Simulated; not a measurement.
# TeH₂ with AsH₃: structure and interaction energy, part 2 of 4

Gaussian basis. Earlier steps stand in the parts before.

### 5 r2SCAN-D4/def2-TZVPPD

The inputs:

ab/in.yaml

```yaml
crystal:
  periodic: [false, false, false]
  atoms:
    - {symbol: Te, position_ang: [-0.485841, 0.503085, -2.216504]}
    - {symbol: H, position_ang: [0.154232, -1.019590, -2.140693]}
    - {symbol: H, position_ang: [-0.575706, 0.396542, -3.872822]}
    - {symbol: As, position_ang: [0.155614, -0.063723, 1.442523]}
    - {symbol: H, position_ang: [-0.205506, 1.238875, 2.136461]}
    - {symbol: H, position_ang: [-0.540515, -0.903619, 2.500924]}
    - {symbol: H, position_ang: [1.497820, -0.151569, 2.150111]}
basis:
  gaussian: {orbitals: "def2-TZVPPD.json"}
hamiltonian: {xc: r2scan, dispersion: d4}
```

a/in.yaml

```yaml
crystal:
  periodic: [false, false, false]
  atoms:
    - {symbol: Te, position_ang: [-0.485841, 0.503085, -2.216504]}
    - {symbol: H, position_ang: [0.154232, -1.019590, -2.140693]}
    - {symbol: H, position_ang: [-0.575706, 0.396542, -3.872822]}
basis:
  gaussian:
    orbitals: "def2-TZVPPD.json"
    ghost_atoms:
      - {symbol: As, position_ang: [0.155614, -0.063723, 1.442523]}
      - {symbol: H, position_ang: [-0.205506, 1.238875, 2.136461]}
      - {symbol: H, position_ang: [-0.540515, -0.903619, 2.500924]}
      - {symbol: H, position_ang: [1.497820, -0.151569, 2.150111]}
hamiltonian: {xc: r2scan, dispersion: d4}
```

b/in.yaml

```yaml
crystal:
  periodic: [false, false, false]
  atoms:
    - {symbol: As, position_ang: [0.155614, -0.063723, 1.442523]}
    - {symbol: H, position_ang: [-0.205506, 1.238875, 2.136461]}
    - {symbol: H, position_ang: [-0.540515, -0.903619, 2.500924]}
    - {symbol: H, position_ang: [1.497820, -0.151569, 2.150111]}
basis:
  gaussian:
    orbitals: "def2-TZVPPD.json"
    ghost_atoms:
      - {symbol: Te, position_ang: [-0.485841, 0.503085, -2.216504]}
      - {symbol: H, position_ang: [0.154232, -1.019590, -2.140693]}
      - {symbol: H, position_ang: [-0.575706, 0.396542, -3.872822]}
hamiltonian: {xc: r2scan, dispersion: d4}
```

One command serves all of them, each in its own folder.

Command:

```sh
> dft run in.yaml --threads 4 --pin off --events-out ev --progress --plain --max-ram 9574MiB
```

ab printed, shortened:

```text
Functional definition: r2SCAN
  name "r2SCAN"
  cite "Furness, Kaplan, Ning, Perdew & Sun, J. Phys. Chem. Lett. 11, 8208 (2020) doi:10.1021/acs.jpclett.0c02405"
  cite "Furness, Kaplan, Ning, Perdew & Sun, J. Phys. Chem. Lett. 11, 9248 (2020) doi:10.1021/acs.jpclett.0c03077"
  parent r2scan
[...]
1151 factors; their error is unknown
[...]
mean field -68218.02137849 eV, -2506.9660458237 hartree, gradient 5.6e-5 eV, S^2 0.000000; 0 other end points of the search recorded, 0 dependent functions left out
reference -68218.02139524 eV, -2506.9660464396 hartree; 31, 31 occupied and 167, 167 virtual orbitals, 1151 factors
Total energy: -68218.04800712 eV, -2506.9670244080 hartree
```

Log of a, shortened:

```text
[... 5 set-up lines as earlier in the session ...]
[...]
1122 factors; their error is unknown
[...]
mean field -7328.40069151 eV, -269.3137580447 hartree, gradient 4.1e-5 eV, S^2 0.000000; 0 other end points of the search recorded, 0 dependent functions left out
reference -7328.40070517 eV, -269.3137585465 hartree; 13, 13 occupied and 185, 185 virtual orbitals, 1122 factors
Total energy: -7328.40571108 eV, -269.3139425104 hartree
```

Output in b, shortened:

```text
[... 5 set-up lines as earlier in the session ...]
[...]
1018 factors; their error is unknown
[...]
mean field -60889.57161337 eV, -2237.6504843575 hartree, gradient 6.4e-5 eV, S^2 0.000000; 0 other end points of the search recorded, 0 dependent functions left out
reference -60889.57162897 eV, -2237.6504849306 hartree; 18, 18 occupied and 180, 180 virtual orbitals, 1018 factors
Total energy: -60889.57887111 eV, -2237.6507510745 hartree
```

They took 2.1 s (ab), 1.5 s (a), 1.5 s (b) on 4 threads of Intel Xeon Platinum 8488C, shared host.

E(ab) − E(a) − E(b) = -6.12 kJ/mol.

### 6 PBE0-D4/def2-TZVPPD

Changes to ab/in.yaml since step 5:

```diff
@@ -12,2 +12,3 @@
   gaussian: {orbitals: "def2-TZVPPD.json"}
-hamiltonian: {xc: r2scan, dispersion: d4}
+hamiltonian: {xc: pbe0, dispersion: d4}
+output: {orbitals: {seedname: orbitals}}
```

Changes to a/in.yaml since step 5:

```diff
@@ -14,2 +14,2 @@
       - {symbol: H, position_ang: [1.497820, -0.151569, 2.150111]}
-hamiltonian: {xc: r2scan, dispersion: d4}
+hamiltonian: {xc: pbe0, dispersion: d4}
```

Changes to b/in.yaml since step 5:

```diff
@@ -14,2 +14,2 @@
       - {symbol: H, position_ang: [-0.575706, 0.396542, -3.872822]}
-hamiltonian: {xc: r2scan, dispersion: d4}
+hamiltonian: {xc: pbe0, dispersion: d4}
```

Each run has its own folder and the same command.

Command:

```sh
> dft run in.yaml --threads 4 --pin off --events-out ev --progress --plain --max-ram 9574MiB
```

Log of ab, shortened:

```text
[... 5 set-up lines as earlier in the session ...]
[...]
1209 factors; their error is unknown
[...]
mean field -68208.25906523 eV, -2506.6072874288 hartree, gradient 2.6e-5 eV, S^2 0.000000; 0 other end points of the search recorded, 0 dependent functions left out
reference -68208.25910758 eV, -2506.6072889850 hartree; 31, 31 occupied and 167, 167 virtual orbitals, 1209 factors
Total energy: -68208.35474725 eV, -2506.6108036780 hartree
```

Output in a, shortened:

```text
[... 5 set-up lines as earlier in the session ...]
[...]
1150 factors; their error is unknown
[...]
mean field -7325.83275039 eV, -269.2193879491 hartree, gradient 1.2e-5 eV, S^2 0.000000; 0 other end points of the search recorded, 0 dependent functions left out
reference -7325.83278413 eV, -269.2193891889 hartree; 13, 13 occupied and 185, 185 virtual orbitals, 1150 factors
Total energy: -7325.85239742 eV, -269.2201099639 hartree
```

Log of b, shortened:

```text
[... 5 set-up lines as earlier in the session ...]
[...]
1048 factors; their error is unknown
[...]
mean field -60882.38058214 eV, -2237.3862188337 hartree, gradient 7.4e-5 eV, S^2 0.000000; 0 other end points of the search recorded, 0 dependent functions left out
reference -60882.38061811 eV, -2237.3862201558 hartree; 18, 18 occupied and 180, 180 virtual orbitals, 1048 factors
Total energy: -60882.40768567 eV, -2237.3872148704 hartree
```

Wall times: 1.8 s (ab), 1.4 s (a), 1 s (b) on 4 threads of Intel Xeon Platinum 8488C, shared host.

E(ab) − E(a) − E(b) = -9.13 kJ/mol.

Fields of ab:

The fields below are evaluated on a grid from the run's orbitals.

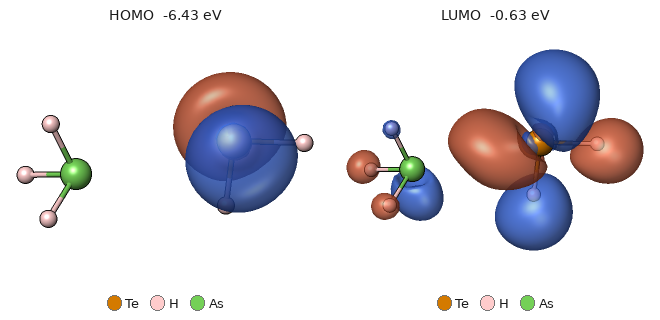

Frontier orbitals at PBE0-D4/def2-TZVPPD; each surface holds 70 % of the orbital's density, blue and red mark the sign.

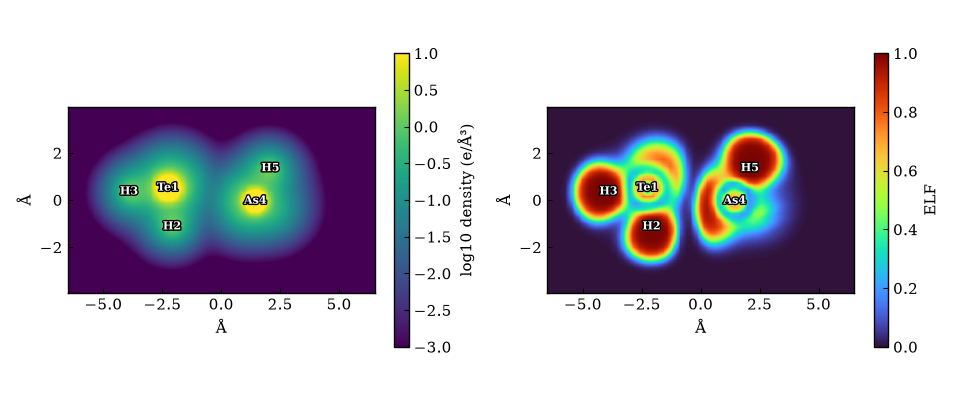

Density (left) and ELF (right) in a plane through or near 5 of the atoms.

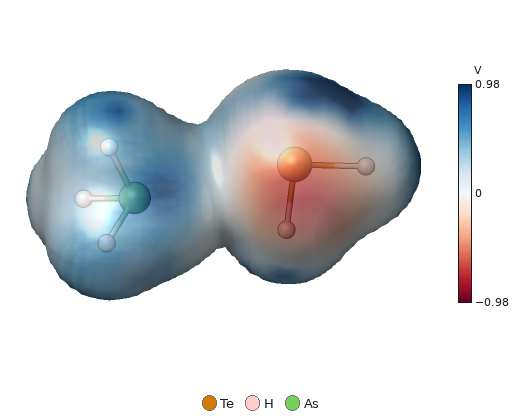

The potential that a unit positive charge feels on the 0.002 e/bohr³ surface, from -0.69 V near Te1 to 0.98 V near H3.

### 7 B3LYP-D4/def2-TZVPPD

Changes to ab/in.yaml since step 6:

```diff
@@ -12,3 +12,2 @@
   gaussian: {orbitals: "def2-TZVPPD.json"}
-hamiltonian: {xc: pbe0, dispersion: d4}
-output: {orbitals: {seedname: orbitals}}
+hamiltonian: {xc: {name: B3LYP}, dispersion: d4}
```

Changes to a/in.yaml since step 6:

```diff
@@ -14,2 +14,2 @@
       - {symbol: H, position_ang: [1.497820, -0.151569, 2.150111]}
-hamiltonian: {xc: pbe0, dispersion: d4}
+hamiltonian: {xc: {name: B3LYP}, dispersion: d4}
```

Changes to b/in.yaml since step 6:

```diff
@@ -14,2 +14,2 @@
       - {symbol: H, position_ang: [-0.575706, 0.396542, -3.872822]}
-hamiltonian: {xc: pbe0, dispersion: d4}
+hamiltonian: {xc: {name: B3LYP}, dispersion: d4}
```

One command serves all of them, each in its own folder.

Command:

```sh
> dft run in.yaml --threads 4 --pin off --events-out ev --progress --plain --max-ram 9574MiB
```

Log of ab, shortened:

```text
Functional definition: B3LYP
  name "B3LYP"
  cite "Stephens, Devlin, Chabalowski & Frisch, J. Phys. Chem. 98, 11623 (1994) doi:10.1021/j100096a001"
  cite "Becke, Phys. Rev. A 38, 3098 (1988) doi:10.1103/PhysRevA.38.3098"
  cite "Lee, Yang & Parr, Phys. Rev. B 37, 785 (1988) doi:10.1103/PhysRevB.37.785"
  cite "Vosko, Wilk & Nusair, Can. J. Phys. 58, 1200 (1980) doi:10.1139/p80-159"
[...]
1204 factors; their error is unknown
[...]
mean field -68219.44623093 eV, -2507.0184081851 hartree, gradient 4.7e-5 eV, S^2 0.000000; 0 other end points of the search recorded, 0 dependent functions left out
reference -68219.44652710 eV, -2507.0184190691 hartree; 31, 31 occupied and 167, 167 virtual orbitals, 1204 factors
Total energy: -68219.62760923 eV, -2507.0250737149 hartree
```

Output in a, shortened:

```text
[... 6 set-up lines as earlier in the session ...]
[...]
1150 factors; their error is unknown
[...]
mean field -7328.20399048 eV, -269.3065294150 hartree, gradient 6.5e-5 eV, S^2 0.000000; 0 other end points of the search recorded, 0 dependent functions left out
reference -7328.20421770 eV, -269.3065377654 hartree; 13, 13 occupied and 185, 185 virtual orbitals, 1150 factors
Total energy: -7328.24376623 eV, -269.3079911471 hartree
```

b printed, shortened:

```text
[... 6 set-up lines as earlier in the session ...]
[...]
1043 factors; their error is unknown
[...]
mean field -60891.24133055 eV, -2237.7118453320 hartree, gradient 5.5e-5 eV, S^2 0.000000; 0 other end points of the search recorded, 0 dependent functions left out
reference -60891.24156971 eV, -2237.7118541209 hartree; 18, 18 occupied and 180, 180 virtual orbitals, 1043 factors
Total energy: -60891.29585749 eV, -2237.7138491600 hartree
```

Times: 1.9 s (ab), 1.4 s (a), 1.2 s (b) on 4 threads of Intel Xeon Platinum 8488C, shared host.

E(ab) − E(a) − E(b) = -8.49 kJ/mol.

### 8 wB97X-V/def2-TZVPPD

Each input of step 7 (ab, a, b) changes in the same lines:

```diff
-hamiltonian: {xc: {name: B3LYP}, dispersion: d4}
+hamiltonian: {xc: {name: wB97X-V}}
```

The same command starts each run, in its folder.

Command:

```sh
> dft run in.yaml --threads 4 --pin off --events-out ev --progress --plain --max-ram 9574MiB
```

ab printed, shortened:

```text
Functional definition: wB97X-V
  name "wB97X-V"
  cite "Mardirossian & Head-Gordon, Phys. Chem. Chem. Phys. 16, 9904 (2014) doi:10.1039/C3CP54374A"
  cite "Becke, J. Chem. Phys. 107, 8554 (1997) doi:10.1063/1.475007"
  cite "Vydrov & Van Voorhis, J. Chem. Phys. 133, 244103 (2010) doi:10.1063/1.3521275"
[...]
      + integral(e_c_pw_opposite_spin*poly(b97_u_opposite, cos0, cos1)) + vv10(b, c)
1194 factors; their error is unknown
317 factors; integrals over basis functions are off by at most 8.3e-5 eV
[...]
mean field -68209.47980912 eV, -2506.6521489393 hartree, gradient 1.8e-5 eV, S^2 0.000000; 0 other end points of the search recorded, 0 dependent functions left out
reference -68209.47980655 eV, -2506.6521488447 hartree; 31, 31 occupied and 167, 167 virtual orbitals, 1194 factors
Total energy: -68209.47980655 eV, -2506.6521488447 hartree
```

a printed, shortened:

```text
[... 5 set-up lines as earlier in the session ...]
[...]
      + integral(e_c_pw_opposite_spin*poly(b97_u_opposite, cos0, cos1)) + vv10(b, c)
1147 factors; their error is unknown
302 factors; integrals over basis functions are off by at most 7.5e-5 eV
[...]
mean field -7325.16169366 eV, -269.1947270690 hartree, gradient 7.2e-6 eV, S^2 0.000000; 0 other end points of the search recorded, 0 dependent functions left out
reference -7325.16169165 eV, -269.1947269954 hartree; 13, 13 occupied and 185, 185 virtual orbitals, 1147 factors
Total energy: -7325.16169165 eV, -269.1947269954 hartree
```

Output in b, shortened:

```text
[... 5 set-up lines as earlier in the session ...]
[...]
      + integral(e_c_pw_opposite_spin*poly(b97_u_opposite, cos0, cos1)) + vv10(b, c)
1036 factors; their error is unknown
278 factors; integrals over basis functions are off by at most 3.9e-5 eV
[...]
mean field -60884.24548695 eV, -2237.4547528215 hartree, gradient 3.3e-5 eV, S^2 0.000000; 0 other end points of the search recorded, 0 dependent functions left out
reference -60884.24548468 eV, -2237.4547527380 hartree; 18, 18 occupied and 180, 180 virtual orbitals, 1036 factors
Total energy: -60884.24548468 eV, -2237.4547527380 hartree
```

Times: 3.7 s (ab), 3.7 s (a), 3 s (b) on 4 threads of Intel Xeon Platinum 8488C, shared host; peak memory 0.52 GiB.

Interaction energy, ab − a − b: -7.01 kJ/mol.

### 9 wB97M-V/def2-TZVPPD

The same edit goes into each in.yaml of step 8 (ab, a, b):

```diff
-hamiltonian: {xc: {name: wB97X-V}}
+hamiltonian: {xc: {name: wB97M-V}}
```

The same command starts each run, in its folder.

Command:

```sh
> dft run in.yaml --threads 4 --pin off --events-out ev --progress --plain --max-ram 9574MiB
```

Output in ab, shortened:

```text
Functional definition: wB97M-V
  name "wB97M-V"
  cite "Mardirossian & Head-Gordon, J. Chem. Phys. 144, 214110 (2016) doi:10.1063/1.4952647"
[... 2 set-up lines as earlier in the session ...]
  # Of w^i u^j: cxij and so on, Table III.
[...]
  gx(w, u) = 1 - cx + cx01*u + cx10*w
[...]
      + integral(e_c_pw_mod_opposite_spin*gos(b97_w_opposite, b97_u_opposite)) + vv10(b, c)
1187 factors; their error is unknown
317 factors; integrals over basis functions are off by at most 8.3e-5 eV
[...]
mean field -68210.71823979 eV, -2506.6976604269 hartree, gradient 1.9e-5 eV, S^2 0.000000; 0 other end points of the search recorded, 0 dependent functions left out
reference -68210.71831055 eV, -2506.6976630272 hartree; 31, 31 occupied and 167, 167 virtual orbitals, 1187 factors
Total energy: -68210.71831055 eV, -2506.6976630272 hartree
```

Output in a, shortened:

```text
[... 5 set-up lines as earlier in the session ...]
  # Of w^i u^j: cxij and so on, Table III.
[...]
  gx(w, u) = 1 - cx + cx01*u + cx10*w
[...]
      + integral(e_c_pw_mod_opposite_spin*gos(b97_w_opposite, b97_u_opposite)) + vv10(b, c)
1147 factors; their error is unknown
302 factors; integrals over basis functions are off by at most 7.5e-5 eV
[...]
mean field -7324.57096813 eV, -269.1730183064 hartree, gradient 3.5e-5 eV, S^2 0.000000; 0 other end points of the search recorded, 0 dependent functions left out
reference -7324.57102500 eV, -269.1730203961 hartree; 13, 13 occupied and 185, 185 virtual orbitals, 1147 factors
Total energy: -7324.57102500 eV, -269.1730203961 hartree
```

b printed, shortened:

```text
[... 5 set-up lines as earlier in the session ...]
  # Of w^i u^j: cxij and so on, Table III.
[...]
  gx(w, u) = 1 - cx + cx01*u + cx10*w
[...]
      + integral(e_c_pw_mod_opposite_spin*gos(b97_w_opposite, b97_u_opposite)) + vv10(b, c)
1029 factors; their error is unknown
278 factors; integrals over basis functions are off by at most 3.9e-5 eV
[...]
mean field -60886.07363865 eV, -2237.5219361574 hartree, gradient 3.5e-5 eV, S^2 0.000000; 0 other end points of the search recorded, 0 dependent functions left out
reference -60886.07369953 eV, -2237.5219383948 hartree; 18, 18 occupied and 180, 180 virtual orbitals, 1029 factors
Total energy: -60886.07369953 eV, -2237.5219383948 hartree
```

Wall times: 4.7 s (ab), 3.3 s (a), 3 s (b) on 4 threads of Intel Xeon Platinum 8488C, shared host; peak memory 0.54 GiB.

Interaction energy, ab − a − b: -7.10 kJ/mol.

### 10 B2PLYP/def2-TZVPPD

Each input of step 9 (ab, a, b) changes in the same lines:

```diff
-hamiltonian: {xc: {name: wB97M-V}}
+hamiltonian: {xc: {name: B2PLYP}}
```

The same command starts each run, in its folder.

Command:

```sh
> dft run in.yaml --threads 4 --pin off --events-out ev --progress --plain --max-ram 9574MiB
```

Output in ab, shortened:

```text
Functional definition: B2PLYP
  name "B2PLYP"
  cite "Grimme, J. Chem. Phys. 124, 034108 (2006) doi:10.1063/1.2148954"
[... 2 set-up lines as earlier in the session ...]
[...]
1310 factors; integrals over basis functions are off by at most 1.1e-3 eV
[...]
mean field -68193.70343997 eV, -2506.0723780666 hartree, gradient 4.1e-6 eV, S^2 0.000000; 0 other end points of the search recorded, 0 dependent functions left out
13 core orbitals not correlated: weight in the atoms' cores, before any rotation towards them, 1.000 or more for the frozen orbitals, at most 0.000 for the correlated occupied ones
reference -68193.70362706 eV, -2506.0723849420 hartree; 18, 18 occupied and 167, 167 virtual orbitals, 1310 factors
second order -24.82569903 eV of doubles, -0.00000000 eV of singles
Total energy: -68200.40656580 eV, -2506.3187133973 hartree
```

Output in a, shortened:

```text
[... 5 set-up lines as earlier in the session ...]
[...]
1280 factors; integrals over basis functions are off by at most 1.1e-3 eV
[...]
mean field -7316.64433614 eV, -268.8817199537 hartree, gradient 2.0e-6 eV, S^2 0.000000; 0 other end points of the search recorded, 0 dependent functions left out
4 core orbitals not correlated: weight in the atoms' cores, before any rotation towards them, 1.000 or more for the frozen orbitals, at most 0.000 for the correlated occupied ones
reference -7316.64447708 eV, -268.8817251328 hartree; 9, 9 occupied and 185, 185 virtual orbitals, 1280 factors
second order -15.17420137 eV of doubles, -0.00000000 eV of singles
Total energy: -7320.74151144 eV, -269.0322883688 hartree
```

Log of b, shortened:

```text
[... 5 set-up lines as earlier in the session ...]
[...]
1141 factors; integrals over basis functions are off by at most 9.3e-4 eV
[...]
mean field -60877.07045462 eV, -2237.1910752470 hartree, gradient 3.2e-6 eV, S^2 0.000000; 0 other end points of the search recorded, 0 dependent functions left out
9 core orbitals not correlated: weight in the atoms' cores, before any rotation towards them, 1.000 or more for the frozen orbitals, at most 0.000 for the correlated occupied ones
reference -60877.07060575 eV, -2237.1910808009 hartree; 9, 9 occupied and 180, 180 virtual orbitals, 1141 factors
second order -9.50946709 eV of doubles, -0.00000000 eV of singles
Total energy: -60879.63816187 eV, -2237.2854367477 hartree
```

Times: 3.3 s (ab), 2.3 s (a), 2 s (b) on 4 threads of Intel Xeon Platinum 8488C, shared host.

E(ab) − E(a) − E(b) = -2.59 kJ/mol.

### 11 BLYP-D4/def2-TZVPPD

The same edit goes into each in.yaml of step 10 (ab, a, b):

```diff
-hamiltonian: {xc: {name: B2PLYP}}
+hamiltonian: {xc: {name: BLYP}, dispersion: d4}
```

One command serves all of them, each in its own folder.

Command:

```sh
> dft run in.yaml --threads 4 --pin off --events-out ev --progress --plain --max-ram 9574MiB
```

Log of ab, shortened:

```text
Functional definition: BLYP
  name "BLYP"
[... 2 set-up lines as earlier in the session ...]
[...]
1151 factors; their error is unknown
[...]
mean field -68215.14989216 eV, -2506.8605206475 hartree, gradient 6.0e-5 eV, S^2 0.000000; 0 other end points of the search recorded, 0 dependent functions left out
reference -68215.15029038 eV, -2506.8605352820 hartree; 31, 31 occupied and 167, 167 virtual orbitals, 1151 factors
Total energy: -68215.38680055 eV, -2506.8692268702 hartree
```

Log of a, shortened:

```text
[... 4 set-up lines as earlier in the session ...]
[...]
1122 factors; their error is unknown
[...]
mean field -7324.13190214 eV, -269.1568829286 hartree, gradient 2.2e-5 eV, S^2 0.000000; 0 other end points of the search recorded, 0 dependent functions left out
reference -7324.13221455 eV, -269.1568944095 hartree; 13, 13 occupied and 185, 185 virtual orbitals, 1122 factors
Total energy: -7324.18750857 eV, -269.1589264275 hartree
```

b printed, shortened:

```text
[... 4 set-up lines as earlier in the session ...]
[...]
1018 factors; their error is unknown
[...]
mean field -60891.03464944 eV, -2237.7042499414 hartree, gradient 8.8e-6 eV, S^2 0.000000; 0 other end points of the search recorded, 0 dependent functions left out
reference -60891.03497043 eV, -2237.7042617376 hartree; 18, 18 occupied and 180, 180 virtual orbitals, 1018 factors
Total energy: -60891.11257133 eV, -2237.7071135180 hartree
```

Times: 1.4 s (ab), 1.1 s (a), 1.1 s (b) on 4 threads of Intel Xeon Platinum 8488C, shared host.

E(ab) − E(a) − E(b) = -8.37 kJ/mol.

### 12 revPBE-D4/def2-TZVPPD

Each input of step 11 (ab, a, b) changes in the same lines:

```diff
-hamiltonian: {xc: {name: BLYP}, dispersion: d4}
+hamiltonian: {xc: {name: revPBE}, dispersion: d4}
```

Each run has its own folder and the same command.

Command:

```sh
> dft run in.yaml --threads 4 --pin off --events-out ev --progress --plain --max-ram 9574MiB
```

Output in ab, shortened:

```text
Functional definition: revPBE
  name "revPBE"
  cite "Zhang & Yang, Phys. Rev. Lett. 80, 890 (1998) doi:10.1103/PhysRevLett.80.890"
[... 1 set-up line as earlier in the session ...]
[...]
1151 factors; their error is unknown
[...]
mean field -68211.99213207 eV, -2506.7444751047 hartree, gradient 8.3e-5 eV, S^2 0.000000; 0 other end points of the search recorded, 0 dependent functions left out
reference -68211.99220985 eV, -2506.7444779632 hartree; 31, 31 occupied and 167, 167 virtual orbitals, 1151 factors
Total energy: -68212.28711243 eV, -2506.7553154330 hartree
```

Log of a, shortened:

```text
[... 4 set-up lines as earlier in the session ...]
[...]
1122 factors; their error is unknown
[...]
mean field -7326.89763596 eV, -269.2585217721 hartree, gradient 2.2e-5 eV, S^2 0.000000; 0 other end points of the search recorded, 0 dependent functions left out
reference -7326.89770152 eV, -269.2585241813 hartree; 13, 13 occupied and 185, 185 virtual orbitals, 1122 factors
Total energy: -7326.97718872 eV, -269.2614452820 hartree
```

Output in b, shortened:

```text
[... 4 set-up lines as earlier in the session ...]
[...]
1018 factors; their error is unknown
[...]
mean field -60885.10329023 eV, -2237.4862765108 hartree, gradient 1.0e-5 eV, S^2 0.000000; 0 other end points of the search recorded, 0 dependent functions left out
reference -60885.10335214 eV, -2237.4862787859 hartree; 18, 18 occupied and 180, 180 virtual orbitals, 1018 factors
Total energy: -60885.22444219 eV, -2237.4907287632 hartree
```

They took 1.1 s (ab), 0.9 s (a), 0.9 s (b) on 4 threads of Intel Xeon Platinum 8488C, shared host.

Interaction energy, ab − a − b: -8.25 kJ/mol.

[end of part 2 of 4]
